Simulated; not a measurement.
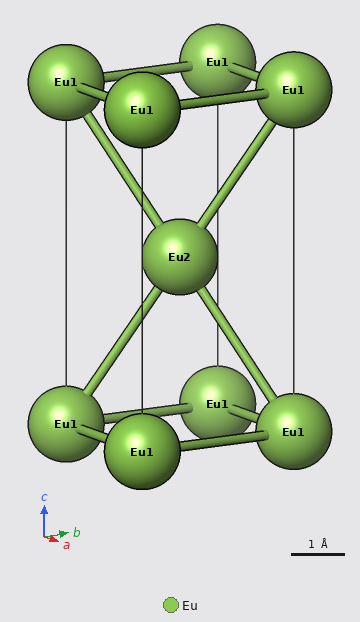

*The input geometry (ball-and-stick view of the cell of the calculation, seen slightly off an axis; atoms are numbered from 1 in the order of the input).*

Single-point calculation, with input and output: Eu (part 1 of 2)

- system: Eu (Fmmm, 2 atoms in the cell)
- method: DFT PBE+U, spin-orbit coupling, plane waves, PAW, Ueff = 6 eV on Eu f

The structure derives from an entry of the Crystallography Open Database. Figures and captions count atoms from 1; the log counts them from 0 in places.

Log
```
Warning: output.stress: scf.convergence.dr2_threshold = 1e-7 eV (the SCF's general default) is looser than the 2e-10 eV advised for a printed stress (1e-10 eV for each atom of the cell: 2). What an SCF threshold leaves in a stress goes as its square root, and in the free energy as the threshold itself, and one threshold admits the most on a small cell: of the crystals measured, under no hybrid functional and no lock of the moments, on runs that ended without the residual-converged pass, on stresses that held no estimate of that error, the worst erred by over 100 MPa in a component at 1e-7 eV an atom and by under 5 at 1e-10. Set scf.convergence.dr2_threshold to 2e-10 eV or tighter. The threshold is an SCF's pass mark: one that does not reach it within its budget of iterations ends unconverged, or closes short of it on a stop that the run arms, and scf.convergence.dr2_threshold's page says what that costs each kind of run
Eu: projections on atomic orbitals take those of the free atom [Kr 4d10] 4f7 5s2 5p6 5d0 6s2, of charge +0.00 (hamiltonian.pseudopotentials.projection_atoms); the dataset's partial waves leave at most 9.9e-4 of an orbital's norm unspanned inside its sphere
band count auto-derived: 60, from the close of a first SCF at 42 (N_el = 34.0; filled up to band 34; 42 by the electrons, moments and atoms)
Engine: dft, x86_64-unknown-linux-gnu
Pseudopotentials: kind: paw_fr
Pseudopotential: Eu, paw_fr, valence charge 17, recommended cutoff 420 eV (normal), Eu.paw#standard-fr
Functional definition: PBE
  parameter kappa = 0.804
  parameter beta = 0.06672455060314922
  exchange = pbe_x(kappa = kappa, mu = beta*pi^2/3)
  correlation = pbe_c(beta = beta)
Crystal: 2 atoms, lattice volume = 94.310 Å³
Basis set: ecut = 420 eV, 1865 PW (Γ), exchange–correlation on 54×54×90 points (8 copies of the dense FFT grid, shifted against one another)
Bands: 42, of which v1, the nominal top of the filled ones, is band 34 counted from 1 (33 counted from 0)
Symmetry: 8 space group operations + 8 with time reversal
Magnetic group: BNS 64.480 (UNI 578), of the structure as read, at distance tolerance 4.6e-5 Å
k-points: 14 of 32
Projection manifold: j_resolved (fully-relativistic pseudo-atomic orbitals)
Non-local potential: Eu, projectors of the file, l = 0: 3, l = 1: 4, l = 2: 4, l = 3: 6
PAW form: soft (Blöchl's): semilocal exchange-correlation on the pseudo side does not see the compensation charge
PAW one-centre angular grid: Eu, 590 points (default); XC on 64 Gauss nodes
Initial density: superposition of atomic densities (chi_scale 0.1, normalization cell)
Starting moments: Σ|m| = 14 μB on 2 of 2 sites
Initial wavefunctions: pseudopotential atomic-orbital guess
Functional: x = pbe(κ = 0.804, μ = 0.2195149727645171), c = pbe(β = 0.06672455060314922)
SCF iter   1: F=—  HF=-17547.465285 eV  |F-HF|=—  |Δ(HF+E_count)|=         —  Δρ=5.21e-1  dr2=5.10e0  dr2_m=5.87e1  ethr=3.10e-3  |M|=7.82e-15 ∫|m|=1.50e1 μB  |m|>n=0.0e0 m-floor=0.0e0 τ_xc=0.0e0 mc-row=0.0e0  β_m=1.00  ⟨swp⟩=10.2  Hψ=3843  notcnv=0
preconditioner: auto → Resta (q_TF=auto, 2.302 Å⁻¹)  ε∞=5.7  [insulator: Δε(μ)=0.079 eV  Ē_g=8.642 eV  σ=0.050 eV  W_gap=0.71  n_scr=22 (ndim 8)  ℏωp=18.7 eV  f_vac=0.000  D(μ)=3.08/eV (n_scr^D=22)  ε∞_Penn≈5.7]
spin=Noncollinear: Resta preconditioning applied to the charge; magnetization (m_x, m_y, m_z) channels mix plain (no charge-response kernel on spin).
SCF iter   2: F=—  HF=-17534.379122 eV  |F-HF|=—  |Δ(HF+E_count)|=    1.31e1  Δρ=7.00e-2  dr2=9.77e-1  dr2_m=1.06e0  ethr=3.10e-3  |M|=9.89e-15 ∫|m|=1.47e1 μB  |m|>n=2.9e-3 m-floor=2.9e-3 τ_xc=6.5e-3 mc-row=2.9e-3  β_m=1.00  ⟨swp⟩=6.5  Hψ=1975  notcnv=0  defer=38
SCF iter   3: F=—  HF=-17539.654311 eV  |F-HF|=—  |Δ(HF+E_count)|=    5.28e0  Δρ=1.33e-2  dr2=1.31e-1  dr2_m=2.18e-2  ethr=2.87e-3  |M|=6.70e-15 ∫|m|=1.46e1 μB  |m|>n=1.9e-3 m-floor=1.9e-3 τ_xc=4.5e-3 mc-row=1.9e-3  β_m=1.00  ⟨swp⟩=4.6  Hψ=1355  notcnv=0  defer=36
SCF iter   4: F=—  HF=-17544.785418 eV  |F-HF|=—  |Δ(HF+E_count)|=    5.13e0  Δρ=9.67e-3  dr2=6.46e-3  dr2_m=2.02e-2  ethr=3.85e-4  |M|=6.80e-15 ∫|m|=1.45e1 μB  |m|>n=8.2e-4 m-floor=8.2e-4 τ_xc=3.5e-3 mc-row=8.2e-4  β_m=0.30  ⟨swp⟩=5.1  Hψ=1470  notcnv=0  defer=36
SCF iter   5: F=—  HF=-17548.186878 eV  |F-HF|=—  |Δ(HF+E_count)|=    3.40e0  Δρ=9.73e-3  dr2=2.81e-3  dr2_m=2.05e-2  ethr=1.90e-5  |M|=8.89e-15 ∫|m|=1.45e1 μB  |m|>n=5.3e-5 m-floor=6.9e-5 τ_xc=2.7e-3 mc-row=6.9e-5  β_m=0.30  ⟨swp⟩=3.6  Hψ=1640  notcnv=0  defer=36
SCF iter   6: F=—  HF=-17549.583963 eV  |F-HF|=—  |Δ(HF+E_count)|=    1.40e0  Δρ=1.18e-2  dr2=2.35e-3  dr2_m=3.01e-2  ethr=8.27e-6  |M|=6.03e-15 ∫|m|=1.45e1 μB  |m|>n=0.0e0 m-floor=0.0e0 τ_xc=2.7e-3 mc-row=0.0e0  β_m=0.30  ⟨swp⟩=3.1  Hψ=1536  notcnv=0  defer=36
SCF iter   7: F=—  HF=-17550.389409 eV  |F-HF|=—  |Δ(HF+E_count)|=   8.05e-1  Δρ=9.50e-3  dr2=1.89e-4  dr2_m=1.95e-2  ethr=6.92e-6  |M|=8.13e-15 ∫|m|=1.45e1 μB  |m|>n=0.0e0 m-floor=0.0e0 τ_xc=3.0e-3 mc-row=0.0e0  β_m=0.30  ⟨swp⟩=3.5  Hψ=1722  notcnv=0  defer=34
SCF iter   8: F=—  HF=-17550.726661 eV  |F-HF|=—  |Δ(HF+E_count)|=   3.37e-1  Δρ=7.91e-3  dr2=2.04e-4  dr2_m=1.35e-2  ethr=5.55e-7  |M|=8.21e-15 ∫|m|=1.45e1 μB  |m|>n=0.0e0 m-floor=0.0e0 τ_xc=3.1e-3 mc-row=0.0e0  β_m=0.30  ⟨swp⟩=3.2  Hψ=1588  notcnv=0  defer=34
Mixer restart at iter 8: flushing history
spin-set hold released at iteration 8 (site moments contracting): the magnetisation degrees of freedom join the quasi-Newton model from the next iteration; the mixer history was flushed
SCF iter   9: F=—  HF=-17550.888157 eV  |F-HF|=—  |Δ(HF+E_count)|=   1.61e-1  Δρ=6.62e-3  dr2=1.53e-4  dr2_m=9.48e-3  ethr=5.55e-7  |M|=8.23e-15 ∫|m|=1.45e1 μB  |m|>n=0.0e0 m-floor=0.0e0 τ_xc=2.5e-3 mc-row=0.0e0  β_m=0.64  ⟨swp⟩=3.1  Hψ=1499  notcnv=0  defer=34
SCF iter  10: F=—  HF=-17551.053738 eV  |F-HF|=—  |Δ(HF+E_count)|=   1.66e-1  Δρ=2.13e-3  dr2=7.71e-5  dr2_m=9.82e-4  ethr=4.49e-7  |M|=1.11e-14 ∫|m|=1.44e1 μB  |m|>n=0.0e0 m-floor=0.0e0 τ_xc=1.6e-3 mc-row=0.0e0  β_m=0.82  ⟨swp⟩=4.1  Hψ=1878  notcnv=0  defer=34
SCF iter  11: F=—  HF=-17551.055155 eV  |F-HF|=—  |Δ(HF+E_count)|=   1.42e-3  Δρ=5.59e-4  dr2=2.27e-4  dr2_m=5.77e-6  ethr=2.27e-7  |M|=7.01e-15 ∫|m|=1.44e1 μB  |m|>n=0.0e0 m-floor=0.0e0 τ_xc=1.7e-3 mc-row=0.0e0  β_m=0.78  ⟨swp⟩=4.1  Hψ=1424  notcnv=0  defer=34
SCF iter  12: F=—  HF=-17551.055334 eV  |F-HF|=—  |Δ(HF+E_count)|=   1.78e-4  Δρ=4.18e-4  dr2=6.23e-5  dr2_m=3.95e-5  ethr=2.27e-7  |M|=9.01e-15 ∫|m|=1.44e1 μB  |m|>n=0.0e0 m-floor=0.0e0 τ_xc=1.7e-3 mc-row=0.0e0  β_m=0.76  ⟨swp⟩=3.4  Hψ=1342  notcnv=0  defer=34
SCF iter  13: F=—  HF=-17551.055416 eV  |F-HF|=—  |Δ(HF+E_count)|=   8.27e-5  Δρ=2.13e-4  dr2=5.11e-6  dr2_m=1.09e-5  ethr=1.83e-7  |M|=9.05e-15 ∫|m|=1.44e1 μB  |m|>n=0.0e0 m-floor=0.0e0 τ_xc=1.7e-3 mc-row=0.0e0  β_m=0.88  ⟨swp⟩=4.0  Hψ=1428  notcnv=0  defer=34
SCF iter  14: F=—  HF=-17551.055479 eV  |F-HF|=—  |Δ(HF+E_count)|=   6.22e-5  Δρ=5.10e-5  dr2=4.70e-7  dr2_m=8.44e-7  ethr=1.50e-8  |M|=9.36e-15 ∫|m|=1.44e1 μB  |m|>n=0.0e0 m-floor=0.0e0 τ_xc=1.8e-3 mc-row=0.0e0  β_m=0.94  ⟨swp⟩=3.9  Hψ=1318  notcnv=0  defer=34
SCF iter  15: F=—  HF=-17551.055483 eV  |F-HF|=—  |Δ(HF+E_count)|=   4.47e-6  Δρ=8.75e-6  dr2=4.36e-9  dr2_m=3.35e-8  ethr=2.94e-10  |M|=7.46e-15 ∫|m|=1.44e1 μB  |m|>n=0.0e0 m-floor=0.0e0 τ_xc=1.8e-3 mc-row=0.0e0  β_m=0.97  ⟨swp⟩=25.8  Hψ=6834  notcnv=0
SCF iter  16: F=-17551.055483 eV  HF=-17551.055483 eV  |F-HF|=2.83e-9  |Δ(HF+E_count)|=   2.87e-7  Δρ=1.44e-6  dr2=1.19e-9  dr2_m=1.09e-9  ethr=1.28e-11  |M|=8.25e-15 ∫|m|=1.44e1 μB  |m|>n=0.0e0 m-floor=0.0e0 τ_xc=1.9e-3 mc-row=0.0e0  ⟨swp⟩=7.4  Hψ=2864  notcnv=0
SCF 1, on 42 bands, converged in 16 iterations: F = -17551.055483 eV; the run's SCF on all bands comes behind
  greatest PAW one-centre occupation: 0.989 electrons in one spin orbital (limit 2), on the Eu atom at site 1 (counted from 0), in its partial waves of l = 0
The result of the SCF on 42 bands, without a stress, told ahead of the SCF on all bands, whose result is the run's:
SCF converged after 16 iterations
Magnetization: |M| = 0.0000 μB,  M = (-0.0000, -0.0000, +0.0000) μB
Absolute magnetization: 14.4279 μB (∫|m|, with the PAW one-centre terms)
  site 0: m = (-0.0000, +0.0000, +7.0634) μB, |m| = 7.0634 μB  (R = 1.62 Å)
  site 1: m = (+0.0000, -0.0000, -7.0634) μB, |m| = 7.0634 μB  (R = 1.62 Å)
Free energy (F): -17551.055483 eV
Harris-Foulkes:  -17551.055483 eV  (|F-HF|=2.83e-9)
Internal energy: -17551.050811 eV  (E = F + TS)
E sigma→0 (E₀):  -17551.053147 eV
Entropy (-TS):   -0.004673 eV (-2.336 meV/atom)
Fermi energy:    7.925959 eV
--- Per-component energies (eV) ---
  E_band       = -158.958716
  E_kinetic    = 694.051095
  E_local      = -4546.427342  (includes V_loc(G=0)·N_el)
  E_nonlocal   = 968.145135
  E_hartree    = 1813.569342
  E_xc         = -348.315589
  E_vxc        = -397.817385  (∫ρ·V_xc dr)
  E_hubbard    = 0.112969  (on-site DFT+U / exact-exchange correction)
  E_vhub       = -41.679328  (the Hubbard potential's part of the band-sum identity)
  E_paw        = -12805.207126  (= ΣΔE_a)
  E_vpaw       = -462.366980  (= ΣTr[D̂ρ^β])
  E_aug_tail   = -0.000000  (compensation charges beyond the density's cutoff)
  E_ewald      = -3326.979294
  E_smearing   = -0.004673  (= −TS)
  E_closure    = 0.000000  (closes the sum)
  Σ components = -17551.055483   (vs F -17551.055483, Δ=0.00e0)
--- Hubbard shell moments (per corrected site; Tr N, ν in electrons; μ in μ_B) ---
  shell 0: Tr N=6.9842  μ_S=(-0.0000, -0.0000, +6.9441)  μ_L=(+0.0000, +0.0000, +0.0129)  μ=(-0.0000, -0.0000, +6.9569)  ν=0.1919 along (-0.000, -0.000, +1.000)
  shell 1: Tr N=6.9842  μ_S=(+0.0000, +0.0000, -6.9441)  μ_L=(+0.0000, +0.0000, -0.0129)  μ=(+0.0000, +0.0000, -6.9569)  ν=0.1919 along (+0.000, +0.000, -1.000)
--- Forces (eV/Å), atoms counted from 1 ---
  atom   1  Eu     0.00000000     0.00000000     0.00000000
  atom   2  Eu     0.00000000     0.00000000    -0.00000000
  max |Σ_I F_I| component: 1.03e-25 eV/Å
--- Band table (eV; the first three rows and the last of 14) ---
  k-point 0: bands = ["-33.2291", "-33.2291", "-30.0760", "-30.0760", "-14.2239", "-14.2239", "-13.4637", "-13.4637", "-10.9398", "-10.9398", "-9.7513", "-9.7513", "-9.0661", "-9.0661", "-8.6142", "-8.6142", "4.1216", "4.1216", "4.9867", "4.9867", "5.0886", "5.0886", "5.1235", "5.1235", "5.3164", "5.3164", "5.3216", "5.3216", "5.4647", "5.4647", "5.5389", "5.5389", "6.7535", "6.7535", "8.7393", "8.7393", "9.0081", "9.0081", "10.0989", "10.0989", "10.3965", "10.3965"]
  k-point 1: bands = ["-33.2290", "-33.2290", "-30.0761", "-30.0761", "-14.2209", "-14.2209", "-13.4659", "-13.4659", "-10.9327", "-10.9327", "-9.7539", "-9.7539", "-9.0708", "-9.0708", "-8.6253", "-8.6253", "4.9877", "4.9877", "5.0470", "5.0470", "5.0865", "5.0865", "5.1218", "5.1218", "5.3147", "5.3147", "5.3175", "5.3175", "5.4621", "5.4621", "5.5042", "5.5042", "5.5726", "5.5726", "9.0556", "9.0556", "9.2195", "9.2195", "9.6200", "9.6200", "10.1642", "10.1642"]
  k-point 2: bands = ["-33.2230", "-33.2230", "-30.0680", "-30.0680", "-14.2455", "-14.2455", "-13.5044", "-13.5044", "-10.9695", "-10.9695", "-9.8001", "-9.8001", "-9.1592", "-9.1592", "-8.6594", "-8.6594", "4.9915", "4.9915", "5.0694", "5.0694", "5.0786", "5.0786", "5.1630", "5.1630", "5.2762", "5.2762", "5.3489", "5.3489", "5.4421", "5.4421", "5.5382", "5.5382", "7.6990", "7.6990", "8.3549", "8.3549", "8.6520", "8.6520", "9.6919", "9.6919", "9.7349", "9.7349"]
```

Cost: the PBE+U single point with spin-orbit coupling behind this (2 atoms in its input) needed 1.8 min on 2 threads of Intel Xeon at 2.5 GHz (Skylake/Cascade Lake), with a peak memory of 0.78 GiB. The command was `dft run input.yaml --threads 2 --pin off --max-ram 5120MiB --backend cpu --events-out ev --progress --plain --runs-dir out`. The host was shared, and the program was a development build.
